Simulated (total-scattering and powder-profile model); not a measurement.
# A simulated diffractometer scan of RuP

RuP (space group Pnma, No. 62), with a = 5.533 Å, b = 3.185 Å and c = 6.131 Å (computed by DFT). The scan is simulated, not measured: kinematic lines for Cu Kα₁ and Kα₂ radiation, an instrument's peak width, crystallites of 25 nm and a microstrain of 0.05 %, a background and counting noise; each point is the mean of six steps.

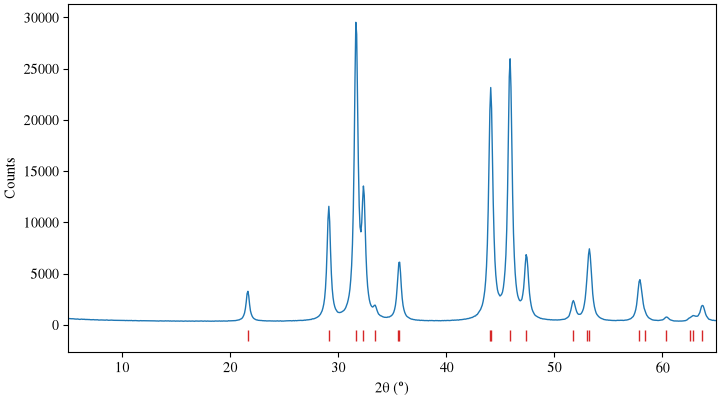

The ticks mark the lines that reach 0.4 % of the strongest. Of the 16 that reach 3 % of the strongest, 13 form maxima of their own and three merge with neighbours. The highest peak, at 31.66°, is (011) with d = 2.826 Å. Kα₂ sets a second peak of half the height beside each line, 0.18° higher for (213) at 63.6°, where a line is 0.45° wide, so that the two merge.
